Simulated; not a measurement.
# Relaxation around Li on the Cd site in Li₂CdCl₄

Li on the Cd site in Li₂CdCl₄, a crystal with space group Imma: neutral, in a supercell of 56 atoms whose total spin moment was set to 1 μB. The atoms were relaxed with PBEsol.

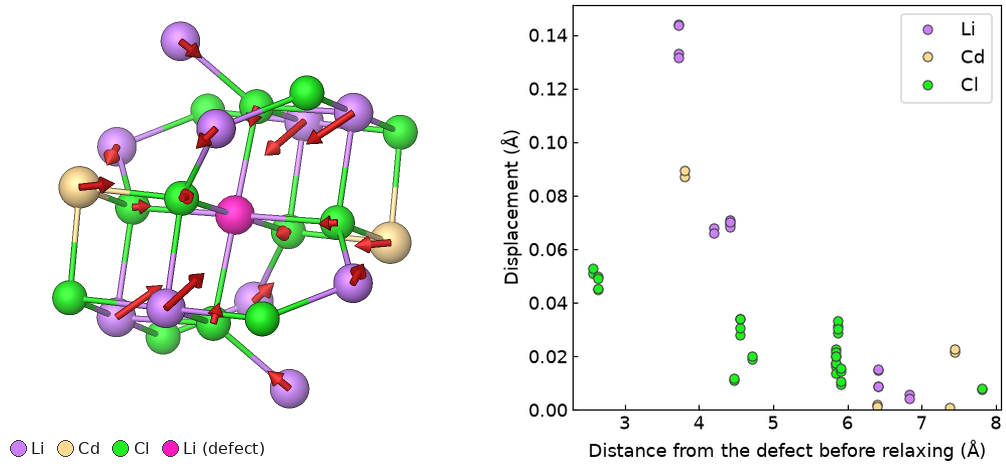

Left: the surroundings of the defect before relaxing, with arrows 10 times as long as the displacements. Right: how far each other atom moves.

The nearest neighbours of the Li atom are six Cl. Their distance from it shrinks from 2.61 to 2.57 Å on average. The largest displacement of another atom is 0.14 Å; beyond 5.3 Å, half the shortest distance between a defect and its periodic image, no atom moves by more than 0.04 Å.

Cost of the run (relaxation of atoms, PBEsol, spin-polarised, Li17Cd7Cl32, 56 atoms, k-mesh 1×1×1, cutoff 420 eV): 2.9 min of wall time on 4 threads of Arm Neoverse V1, shared host.
